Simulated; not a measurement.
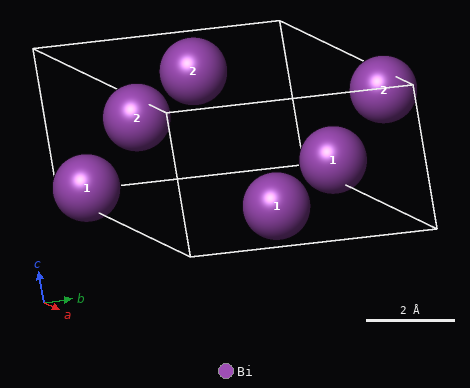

Fig. 1: The input geometry (spheres-only view of the cell 2 times as large as that of the calculation, set on its symmetry axes, seen slightly off an axis; atoms are numbered from 1 in the order of the input).

# Bi: density-of-states calculation

The run: density-of-states calculation of Bi (C2/m, 2 atoms in the cell). Method and program: DFT PBE, scalar-relativistic, plane waves, PAW, no spin polarisation.

The structure derives from a Materials Project entry. It belongs to a series of runs on one base structure; here: input drawn at random. Figures and captions count atoms from 1; the log counts them from 0 in places.

**Input**
```yaml
crystal:
  lattice:
    - [3.488598, -3.132578, 0.0]
    - [3.488598, 3.132578, 0.0]
    - [-1.260235, 0.0, 3.11355]
  atoms:
    - { symbol: Bi, position: [0.246939, 0.246939, 0.142618] }
    - { symbol: Bi, position: [0.753061, 0.753061, 0.857382] }
basis:
  ecutwfc: 420
kpoints:
  mp_grid: { grid: [4, 4, 6] }
hamiltonian:
  xc: pbe
scf:
  occupations: { method: gaussian, width: 0.1 }
  convergence: { dr2_threshold: "1e-6 eV" }
output:
  forces: true
  stress: true
  eigenvalues: true
  dos: {}
```

Run on 1 thread of an x86-64 CPU, shared host.

Command:
```bash
dft run input.yaml --threads 1 --pin off --max-ram 1331MiB --backend cpu --events-out ev --progress --plain --runs-dir out
```

**Output**
```
Warning: scf.convergence.dr2_threshold = 1e-6 eV is looser than this run's default, which is 1e-7 eV or tighter. The error in the forces grows as the threshold's square root, so leave the key out unless less accurate forces are enough
Warning: output.stress: scf.convergence.dr2_threshold = 1e-6 eV is looser than the 2e-10 eV advised for a printed stress (1e-10 eV for each atom of the cell: 2). What an SCF threshold leaves in a stress goes as its square root, and in the free energy as the threshold itself, and one threshold admits the most on a small cell: of the crystals measured, under no hybrid functional and no lock of the moments, on runs that ended without the residual-converged pass, on stresses that held no estimate of that error, the worst erred by over 100 MPa in a component at 1e-7 eV an atom and by under 5 at 1e-10. Set scf.convergence.dr2_threshold to 2e-10 eV or tighter. The threshold is an SCF's pass mark: one that does not reach it within its budget of iterations ends unconverged, or closes short of it on a stop that the run arms, and scf.convergence.dr2_threshold's page says what that costs each kind of run
Engine: dft, x86_64-unknown-linux-gnu
Pseudopotentials: kind: paw
Pseudopotential: Bi, paw, valence charge 15, recommended cutoff 420 eV (normal), Bi.paw
Functional definition: PBE
  parameter kappa = 0.804
  parameter beta = 0.06672455060314922
  exchange = pbe_x(kappa = kappa, mu = beta*pi^2/3)
  correlation = pbe_c(beta = beta)
Crystal: 2 atoms, lattice volume = 68.052 Å³
Basis set: ecut = 420 eV, 1329 PW (Γ), exchange–correlation on 64×64×48 points (8 copies of the dense FFT grid, shifted against one another)
Bands: 19, of which v1, the nominal top of the filled ones, is band 15 counted from 1 (14 counted from 0)
Symmetry: 4 space group operations
Space group: C2/m (ITA 12), of the structure as read, at distance tolerance 4.1e-5 Å
k-points: 34 of 96
Non-local potential: Bi, projectors of the file, l = 0: 2, l = 1: 2, l = 2: 2, l = 3: 2
PAW form: soft (Blöchl's): semilocal exchange-correlation on the pseudo side does not see the compensation charge
PAW one-centre angular grid: Bi, 590 points (default); XC on 64 Gauss nodes
Initial density: superposition of atomic densities (neutral atoms: chi_scale 0, normalization atom), corrected by the library's trained network
Initial wavefunctions: pseudopotential atomic-orbital guess
Functional: x = pbe(κ = 0.804, μ = 0.2195149727645171), c = pbe(β = 0.06672455060314922)
SCF iter   1: F=—  HF=-24793.034880 eV  |F-HF|=—  |Δ(HF+E_count)|=         —  Δρ=1.85e-3  dr2=3.75e-3  ethr=1.77e-3  ⟨swp⟩=5.9  Hψ=3150  notcnv=0
preconditioner: auto → Kerker (q_TF=auto, 2.380 Å⁻¹)  [metal: Δε(μ)=0.091 eV  Ē_g=20.339 eV  σ=0.100 eV  W_gap=0.41  n_scr=16 (ndim 8)  ℏωp=24.7 eV  f_vac=0.000  D(μ)=1.16/eV (n_scr^D=4)]
SCF iter   2: F=—  HF=-24793.032954 eV  |F-HF|=—  |Δ(HF+E_count)|=   1.93e-3  Δρ=1.22e-3  dr2=1.69e-3  ethr=1.25e-5  ⟨swp⟩=2.2  Hψ=1208  notcnv=0
SCF iter   3: F=—  HF=-24793.032503 eV  |F-HF|=—  |Δ(HF+E_count)|=   4.51e-4  Δρ=4.57e-4  dr2=1.41e-4  ethr=5.63e-6  ⟨swp⟩=2.4  Hψ=958  notcnv=0
SCF iter   4: F=—  HF=-24793.032450 eV  |F-HF|=—  |Δ(HF+E_count)|=   5.37e-5  Δρ=2.30e-4  dr2=2.71e-5  ethr=4.70e-7  ⟨swp⟩=3.0  Hψ=1202  notcnv=0
SCF iter   5: F=—  HF=-24793.032450 eV  |F-HF|=—  |Δ(HF+E_count)|=   4.26e-7  Δρ=9.25e-5  dr2=4.39e-6  ethr=9.05e-8  ⟨swp⟩=2.0  Hψ=1150  notcnv=0
SCF iter   6: F=-24793.032448 eV  HF=-24793.032449 eV  |F-HF|=7.49e-7  |Δ(HF+E_count)|=   1.46e-6  Δρ=3.87e-5  dr2=7.93e-7  ethr=3.33e-9  ⟨swp⟩=7.3  Hψ=3438  notcnv=0
SCF 1 converged in 6 iterations: F = -24793.032448 eV  dr2 = 7.93e-7
  greatest PAW one-centre occupation: 0.988 electrons in one spin orbital (limit 2), on the Bi atom at site 1 (counted from 0), in its partial waves of l = 2
SCF converged after 6 iterations
Free energy (F): -24793.032448 eV
Harris-Foulkes:  -24793.032449 eV  (|F-HF|=7.49e-7)
Internal energy: -24793.026114 eV  (E = F + TS)
E sigma→0 (E₀):  -24793.029281 eV
Entropy (-TS):   -0.006333 eV (-3.167 meV/atom)
Fermi energy:    10.228375 eV
--- Per-component energies (eV) ---
  E_band       = -203.854484
  E_kinetic    = 603.658307
  E_local      = -2995.090233  (includes V_loc(G=0)·N_el)
  E_nonlocal   = 1119.279351
  E_hartree    = 964.117906
  E_xc         = -302.247082
  E_vxc        = -288.047168  (∫ρ·V_xc dr)
  E_paw        = -21326.126936  (= ΣΔE_a)
  E_vpaw       = -571.940570  (= ΣTr[D̂ρ^β])
  E_aug_tail   = -0.000865  (compensation charges beyond the density's cutoff)
  E_ewald      = -2856.616562
  E_smearing   = -0.006333  (= −TS)
  E_closure    = 0.000000  (closes the sum)
  Σ components = -24793.032448   (vs F -24793.032448, Δ=0.00e0)
--- Forces (eV/Å), atoms counted from 1 ---
  atom   1  Bi    -0.04093957    -0.00000000    -0.10366852
  atom   2  Bi     0.04093957     0.00000000     0.10366852
  max |Σ_I F_I| component: 1.39e-17 eV/Å
--- Stress (GPa, compression-positive) ---
        0.953548       0.000000       0.195101
        0.000000      -0.586784      -0.000000
        0.195100      -0.000000      -0.526896
  P = ⅓ Tr σ = -0.0534 GPa (-0.534 kbar)
--- Band table (eV; the first three rows and the last of 34) ---
  k-point 0: bands = ["-12.6985", "-12.6844", "-12.6410", "-12.6009", "-12.5316", "-12.5052", "-12.4928", "-12.4797", "-12.4382", "-12.3495", "-2.8137", "1.1134", "7.2061", "7.4884", "13.0499", "13.3359", "14.0023", "14.3700", "14.5331"]
  k-point 1: bands = ["-12.6870", "-12.6361", "-12.5922", "-12.5855", "-12.5462", "-12.5212", "-12.5121", "-12.4946", "-12.4424", "-12.3590", "-2.4291", "1.2207", "7.4580", "8.0679", "10.9432", "12.3255", "13.0485", "13.4660", "14.0331"]
  k-point 2: bands = ["-12.6620", "-12.5818", "-12.5715", "-12.5663", "-12.5508", "-12.5493", "-12.5009", "-12.4665", "-12.4529", "-12.3822", "-1.3777", "1.4142", "7.5784", "8.1318", "8.8587", "10.2201", "12.3693", "12.7118", "15.3099"]
  k-point 33: bands = ["-12.6182", "-12.5972", "-12.5765", "-12.5714", "-12.5680", "-12.5223", "-12.4861", "-12.4777", "-12.4142", "-12.4023", "0.1030", "0.9377", "6.4816", "7.4312", "8.0348", "9.8291", "11.4080", "11.9299", "16.3953"]
```

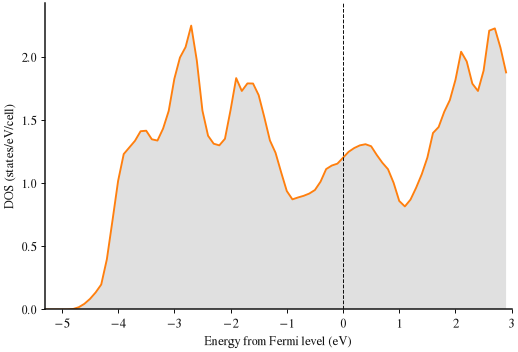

Fig. 2: Density of states, with energies from the Fermi level. There are states at the Fermi level: a metal at this level of theory.

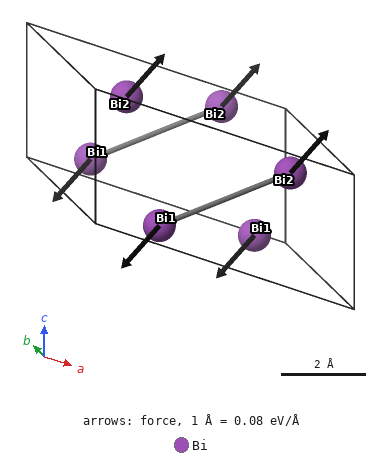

Fig. 3: Forces on the atoms as black arrows (ball-and-stick view of the cell 2 times as large as that of the calculation, set on its symmetry axes, seen slightly off an axis; atoms are numbered from 1 in the order of the input). The largest act on Bi1, Bi2 (0.11 eV/Å). The geometry is not a stationary point of this energy.

**Results in brief**

- outcome: converged
- space group (tolerance 0.01 Å): C2/m (12)
- electrons treated: 30
- free energy: −24793.0324 eV
- Fermi energy: 10.228 eV
- gap on the k-point mesh: none (metallic)
- pressure: −0.05 GPa
- largest force (length of the vector): 0.111 eV/Å
- wall time: 5.9 s
- peak memory: 0.34 GiB

**Notes**

The program warns: the SCF threshold is loose for the printed forces; the SCF threshold is looser than advised for the printed stress. Spin–orbit coupling is left out, which matters for Bi.
